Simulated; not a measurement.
## Run report: Ge₂H₄O₆, geometry relaxation (part 1 of 2)

- system: Ge₂H₄O₆
- method: RKS r2SCAN-D4/def2-SVP

The geometry: GFN2-xTB start.

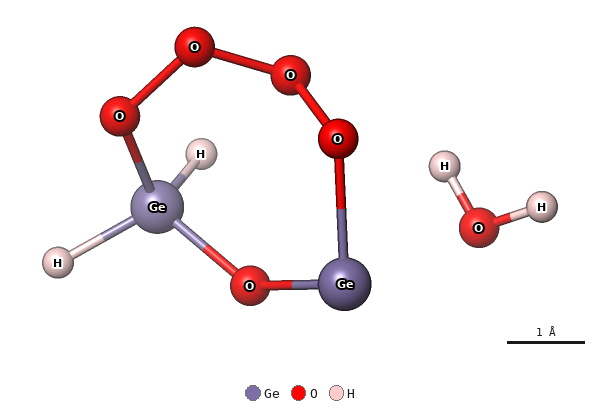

Figure 1. The input geometry (ball-and-stick view, seen at a tilt). Sticks mark near contacts.

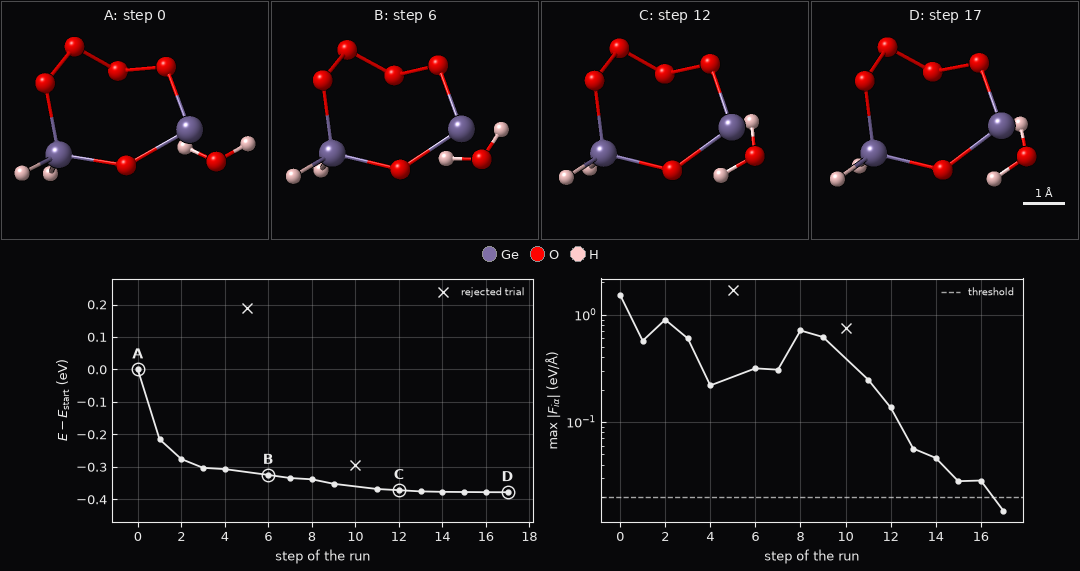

Figure 2. Frames of the relaxation (ball-and-stick view, seen at a tilt) above the curves, on which the letters mark them (the first geometry is step 0 here and step 1 in the log).

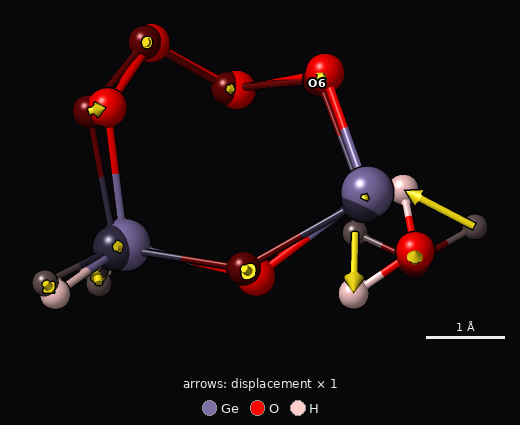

Figure 3. Start (faint) and end (solid) with the displacements as yellow arrows, at true length (ball-and-stick view, seen at a tilt). The two geometries are laid on each other by the best rigid fit. After 17 geometry steps the energy has fallen by 0.378 eV. Largest force component: 1.5 eV/Å at the start, 0.015 eV/Å at the end. The line search rejected the trial steps at points 5, 10 (counted from 0) and went back. The largest move after the best rigid fit is that of H9, 1.04 Å. Largest moves by element: H 1.04 Å, O 0.32 Å, Ge 0.17 Å. Distances before and after: O5–O6 1.411 → 1.477 Å, Ge2–O6 1.933 → 1.875 Å, O3–O7 1.416 → 1.465 Å, Ge2–O4 1.784 → 1.824 Å. Among the angles that change: Ge1–O4–Ge2 139.8° → 130.2°, Ge1–O3–O7 118.1° → 111.1°, H10–Ge1–H12 121.1° → 116.4°. (Atoms are counted from 1 in the order of the input.)

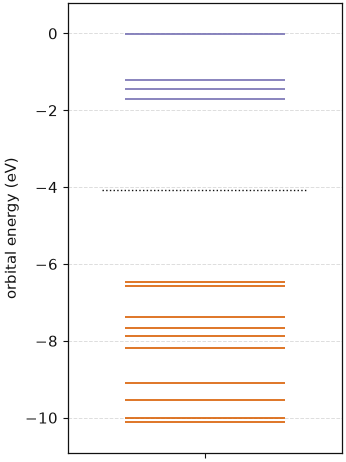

Figure 4. Orbital energies near the frontier; the dotted line parts filled from empty levels, and levels within 0.02 eV of each other stand side by side. Highest filled −6.47 eV, lowest empty −1.71 eV, 4.76 eV apart.

These pictures come from the run below.

## The input
```yaml
crystal:
  periodic: [false, false, false]
  atoms:
    - {symbol: Ge, position_ang: [-0.941610, 1.598400, 0.289340]}
    - {symbol: Ge, position_ang: [-0.419230, -1.562390, 1.108910]}
    - {symbol: O, position_ang: [0.623810, 2.025510, 1.048040]}
    - {symbol: O, position_ang: [-1.279370, -0.062140, 0.670760]}
    - {symbol: O, position_ang: [1.481690, 0.232280, -0.106920]}
    - {symbol: O, position_ang: [1.357100, -0.928290, 0.685150]}
    - {symbol: O, position_ang: [1.783700, 1.338340, 0.616340]}
    - {symbol: O, position_ang: [-0.322680, -2.301270, -1.244190]}
    - {symbol: H, position_ang: [0.247990, -3.059940, -1.402400]}
    - {symbol: H, position_ang: [-1.795960, 2.493810, 1.118390]}
    - {symbol: H, position_ang: [0.143040, -1.524700, -1.576300]}
    - {symbol: H, position_ang: [-0.878480, 1.750380, -1.207120]}
basis:
  gaussian: {orbitals: def2-SVP}
hamiltonian: {xc: r2scan, dispersion: d4}
scf: {lower_state_search: "off"}
output: {orbitals: {seedname: orbitals}}
relax: {f_tol: 0.02, max_steps: 100}
```

Command:
```bash
dft run in.yaml --threads 4 --pin off --events-out ev --progress --plain --max-ram 4787MiB
```

## Log
```
Functional definition: r2SCAN
  name "r2SCAN"
  cite "Furness, Kaplan, Ning, Perdew & Sun, J. Phys. Chem. Lett. 11, 8208 (2020) doi:10.1021/acs.jpclett.0c02405"
  cite "Furness, Kaplan, Ning, Perdew & Sun, J. Phys. Chem. Lett. 11, 9248 (2020) doi:10.1021/acs.jpclett.0c03077"
  parent r2scan
  parameter k0 = 0.174
  parameter k1 = 0.065
  parameter a1 = 4.9479
  exchange = r2scan_x(k0 = k0, k1 = k1, a1 = a1)
  correlation = r2scan_c
these checks for a lower state are left out or cut short: stability, starts, cluster_reference, orbital_swaps, neighbouring_geometries, increment
1792 factors; their error is unknown
mean field evaluation 1: about -125336.2441 eV, gradient 8.7e1 eV
mean field evaluation 2: about -125274.4424 eV, gradient 1.9e2 eV
mean field evaluation 4: about -125348.6240 eV, gradient 1.4e1 eV
mean field evaluation 8: about -125349.0269 eV, gradient 1.8e-1 eV
mean field evaluation 16: about -125348.9371 eV, gradient 2.0e-3 eV
mean field -125348.93706101 eV, -4606.4884724311 hartree, gradient 3.3e-6 eV, S^2 0.000000; 0 other end points of the search recorded, 0 dependent functions left out
the calculation of the forces begins
reference -125348.93707175 eV, -4606.4884728256 hartree; 58, 58 occupied and 110, 110 virtual orbitals, 1792 factors
relax step   1: F+E_penalty+E_count = -125349.03069940 eV  Δ(F+E_penalty+E_count) = +0.000e0 eV  max|allowed force component| = 1.526e0 eV/Å  Δτ_max = 0.0000 Å  (22 SCF iters, accepted)
these checks for a lower state are left out or cut short: stability, starts, cluster_reference, orbital_swaps, neighbouring_geometries, increment
1792 factors; their error is unknown
mean field evaluation 32: about -125349.1510 eV, gradient 1.3e-4 eV
mean field -125349.15101227 eV, -4606.4963349946 hartree, gradient 2.3e-6 eV, S^2 0.000000; 0 other end points of the search recorded, 0 dependent functions left out
[... from here on the field's lines of each further geometry are left out, up to the last ...]
relax step   2: F+E_penalty+E_count = -125349.24551233 eV  Δ(F+E_penalty+E_count) = -2.148e-1 eV  max|allowed force component| = 5.702e-1 eV/Å  Δτ_max = 0.1924 Å  (27 SCF iters, accepted)
relax step   3: F+E_penalty+E_count = -125349.30632099 eV  Δ(F+E_penalty+E_count) = -6.081e-2 eV  max|allowed force component| = 8.977e-1 eV/Å  Δτ_max = 0.1536 Å  (28 SCF iters, accepted)
relax step   4: F+E_penalty+E_count = -125349.33337464 eV  Δ(F+E_penalty+E_count) = -2.705e-2 eV  max|allowed force component| = 6.004e-1 eV/Å  Δτ_max = 0.1418 Å  (21 SCF iters, accepted)
relax step   5: F+E_penalty+E_count = -125349.33732182 eV  Δ(F+E_penalty+E_count) = -3.947e-3 eV  max|allowed force component| = 2.186e-1 eV/Å  Δτ_max = 0.1999 Å  (20 SCF iters, accepted)
relax step   6: F+E_penalty+E_count = -125348.84135596 eV  Δ(F+E_penalty+E_count) = +4.960e-1 eV  max|allowed force component| = 1.714e0 eV/Å  Δτ_max = 0.1997 Å  (26 SCF iters, rejected (line search))
relax step   7: F+E_penalty+E_count = -125349.35526815 eV  Δ(F+E_penalty+E_count) = -1.795e-2 eV  max|allowed force component| = 3.155e-1 eV/Å  Δτ_max = 0.0983 Å  (21 SCF iters, accepted)
relax step   8: F+E_penalty+E_count = -125349.36477921 eV  Δ(F+E_penalty+E_count) = -9.511e-3 eV  max|allowed force component| = 3.065e-1 eV/Å  Δτ_max = 0.0999 Å  (21 SCF iters, accepted)
relax step   9: F+E_penalty+E_count = -125349.36870905 eV  Δ(F+E_penalty+E_count) = -3.930e-3 eV  max|allowed force component| = 7.116e-1 eV/Å  Δτ_max = 0.1467 Å  (21 SCF iters, accepted)
relax step  10: F+E_penalty+E_count = -125349.38252720 eV  Δ(F+E_penalty+E_count) = -1.382e-2 eV  max|allowed force component| = 6.185e-1 eV/Å  Δτ_max = 0.1451 Å  (20 SCF iters, accepted)
relax step  11: F+E_penalty+E_count = -125349.32345581 eV  Δ(F+E_penalty+E_count) = +5.907e-2 eV  max|allowed force component| = 7.448e-1 eV/Å  Δτ_max = 0.2000 Å  (28 SCF iters, rejected (line search))
relax step  12: F+E_penalty+E_count = -125349.39858663 eV  Δ(F+E_penalty+E_count) = -1.606e-2 eV  max|allowed force component| = 2.481e-1 eV/Å  Δτ_max = 0.0976 Å  (21 SCF iters, accepted)
relax step  13: F+E_penalty+E_count = -125349.40221752 eV  Δ(F+E_penalty+E_count) = -3.631e-3 eV  max|allowed force component| = 1.362e-1 eV/Å  Δτ_max = 0.1000 Å  (21 SCF iters, accepted)
relax step  14: F+E_penalty+E_count = -125349.40596113 eV  Δ(F+E_penalty+E_count) = -3.744e-3 eV  max|allowed force component| = 5.636e-2 eV/Å  Δτ_max = 0.0753 Å  (22 SCF iters, accepted)
relax step  15: F+E_penalty+E_count = -125349.40730387 eV  Δ(F+E_penalty+E_count) = -1.343e-3 eV  max|allowed force component| = 4.609e-2 eV/Å  Δτ_max = 0.0174 Å  (21 SCF iters, accepted)
relax step  16: F+E_penalty+E_count = -125349.40787099 eV  Δ(F+E_penalty+E_count) = -5.671e-4 eV  max|allowed force component| = 2.796e-2 eV/Å  Δτ_max = 0.0219 Å  (22 SCF iters, accepted)
the calculation of the forces begins
reference -125349.31276762 eV, -4606.5022793941 hartree; 58, 58 occupied and 110, 110 virtual orbitals, 1792 factors
relax step  17: F+E_penalty+E_count = -125349.40833986 eV  Δ(F+E_penalty+E_count) = -4.689e-4 eV  max|allowed force component| = 2.834e-2 eV/Å  Δτ_max = 0.0227 Å  (22 SCF iters, accepted)
these checks for a lower state are left out or cut short: stability, starts, cluster_reference, orbital_swaps, neighbouring_geometries, increment
1792 factors; their error is unknown
mean field -125349.31298717 eV, -4606.5022874626 hartree, gradient 2.3e-6 eV, S^2 0.000000; 0 other end points of the search recorded, 0 dependent functions left out
the calculation of the forces begins
reference -125349.31299766 eV, -4606.5022878482 hartree; 58, 58 occupied and 110, 110 virtual orbitals, 1792 factors
relax step  18: F+E_penalty+E_count = -125349.40854126 eV  Δ(F+E_penalty+E_count) = -2.014e-4 eV  max|allowed force component| = 1.484e-2 eV/Å  Δτ_max = 0.0134 Å  (22 SCF iters, accepted)
Total energy: -125349.40855175 eV, -4606.5057993961 hartree
Atom 0 at    -0.851664     1.484018     0.202043 Å, force    -0.000151     0.007328    -0.003827 eV/Å
Atom 1 at    -0.349468    -1.600790     1.126929 Å, force    -0.006315     0.006443    -0.009671 eV/Å
Atom 2 at     0.662420     1.784629     1.169256 Å, force     0.005128    -0.005143    -0.000077 eV/Å
Atom 3 at    -1.290648    -0.219455     0.397233 Å, force    -0.000419    -0.009102    -0.001457 eV/Å
Atom 4 at     1.494991     0.097622    -0.163874 Å, force    -0.004141    -0.003400    -0.006637 eV/Å
Atom 5 at     1.402102    -1.013943     0.804359 Å, force     0.012099     0.005975     0.007347 eV/Å
Atom 6 at     1.839640     1.238585     0.489168 Å, force    -0.002059     0.002033     0.003693 eV/Å
Atom 7 at    -0.291091    -2.293766    -1.036219 Å, force     0.009542     0.012748    -0.011846 eV/Å
Atom 8 at     0.639967    -2.119366    -1.259839 Å, force    -0.014839    -0.007290     0.009620 eV/Å
Atom 9 at    -1.855034     2.372365     0.936557 Å, force     0.000217    -0.001362     0.000350 eV/Å
Atom 10 at    -0.778045    -1.524271    -1.383728 Å, force     0.002477    -0.008291     0.007518 eV/Å
Atom 11 at    -0.623172     1.794362    -1.281886 Å, force    -0.001539     0.000061     0.004988 eV/Å
Dipole moment:    -0.416145    -0.072577    -0.603998 e Å
Checks for a lower state left out: stability, starts, cluster_reference, orbital_swaps, neighbouring_geometries, increment
```

## Trajectory as extended XYZ (Å, eV, eV/Å), 18 frames, from step=1 to step=18
```
12
Properties=species:S:1:pos:R:3:forces:R:3 step=1 energy=-125349.03070
Ge   -0.9416    1.5984    0.2893    0.4625   0.0560  -0.2868
Ge   -0.4192   -1.5624    1.1089    0.7770   0.3368  -0.4350
O     0.6238    2.0255    1.0480   -0.4328   0.5595   0.8622
O    -1.2794   -0.0621    0.6708   -0.4626  -0.9952   0.1380
O     1.4817    0.2323   -0.1069   -0.4558   0.1791  -1.5260
O     1.3571   -0.9283    0.6852   -0.4759  -1.0870   1.1911
O     1.7837    1.3383    0.6163    1.3058   0.1208   0.1053
O    -0.3227   -2.3013   -1.2442   -0.7312   0.2375   0.3944
H     0.2480   -3.0599   -1.4024    0.3315  -0.0624  -0.0024
H    -1.7960    2.4938    1.1184   -0.5250   0.4632   0.2182
H     0.1430   -1.5247   -1.5763    0.3285   0.0621  -0.1662
H    -0.8785    1.7504   -1.2071   -0.1221   0.1296  -0.4927
12
Properties=species:S:1:pos:R:3:forces:R:3 step=2 energy=-125349.24551
Ge   -0.9285    1.5532    0.2854    0.0585   0.0646  -0.2224
Ge   -0.3725   -1.5865    1.0958    0.3567   0.2357  -0.3937
O     0.6381    1.9470    1.0926   -0.0882   0.2400   0.4751
O    -1.2881   -0.1300    0.6218   -0.2825  -0.3023   0.1914
O     1.4554    0.1809   -0.1497   -0.0819   0.1898  -0.5702
O     1.3890   -0.9466    0.7332   -0.3309  -0.5641   0.5564
O     1.8063    1.3152    0.5335    0.3560   0.0235  -0.2051
O    -0.3630   -2.1507   -1.2407    0.3747  -0.2161   0.2235
H     0.1831   -2.9648   -1.2483   -0.1831   0.5253  -0.1412
H    -1.8472    2.4686    1.0794   -0.1006   0.0617   0.0462
H     0.2260   -1.4442   -1.5741   -0.1148  -0.3093   0.1177
H    -0.8987    1.7580   -1.2289    0.0361   0.0511  -0.0778
12
Properties=species:S:1:pos:R:3:forces:R:3 step=3 energy=-125349.30632
Ge   -0.9187    1.5460    0.2953   -0.1275   0.0510  -0.0586
Ge   -0.4084   -1.5919    1.0707    0.0902  -0.1761   0.1175
O     0.6687    1.8812    1.1181    0.2145  -0.0085  -0.0725
O    -1.3480   -0.1334    0.6452   -0.1025   0.1183  -0.0972
O     1.4016    0.1182   -0.2073    0.1364   0.2330   0.1107
O     1.3430   -0.9645    0.7675   -0.0088  -0.0569   0.0402
O     1.8094    1.2844    0.4123   -0.3794  -0.1435  -0.1067
O    -0.3211   -2.1455   -1.1708    0.8977  -0.1613  -0.2829
H     0.3176   -2.8962   -1.2763   -0.5958   0.7593   0.1291
H    -1.8531    2.4911    1.0659    0.1009  -0.1014  -0.0353
H     0.1854   -1.3631   -1.4929   -0.3166  -0.4936   0.1337
H    -0.8766    1.7737   -1.2277    0.0908  -0.0203   0.1220
12
Properties=species:S:1:pos:R:3:forces:R:3 step=4 energy=-125349.33338
Ge   -0.9144    1.5206    0.2769   -0.0774  -0.0163   0.0351
Ge   -0.4107   -1.6044    1.1119    0.0965  -0.0333  -0.0931
O     0.6729    1.8628    1.0960    0.1358  -0.0340  -0.0587
O    -1.3489   -0.1566    0.6291   -0.0903   0.1181  -0.0321
O     1.4006    0.0768   -0.1996    0.0096   0.1449   0.0400
O     1.3402   -0.9778    0.8075    0.0321  -0.0458   0.0878
O     1.7983    1.2622    0.3803   -0.1321  -0.0904  -0.0311
O    -0.3213   -2.1186   -1.1417    0.6004   0.0931  -0.2722
H     0.3945   -2.7798   -1.2601   -0.3641   0.3726   0.0701
H    -1.8399    2.4607    1.0519    0.0124  -0.0234  -0.0310
H     0.0648   -1.2912   -1.5123   -0.2590  -0.4730   0.2484
H    -0.8360    1.7451   -1.2400    0.0362  -0.0126   0.0369
```

The r2SCAN-D4/def2-SVP relaxation behind this (12 atoms in its input) needed 61 s of wall time on 4 threads of Arm Neoverse V1. The host was shared, so the time is rough. The program was a development build.
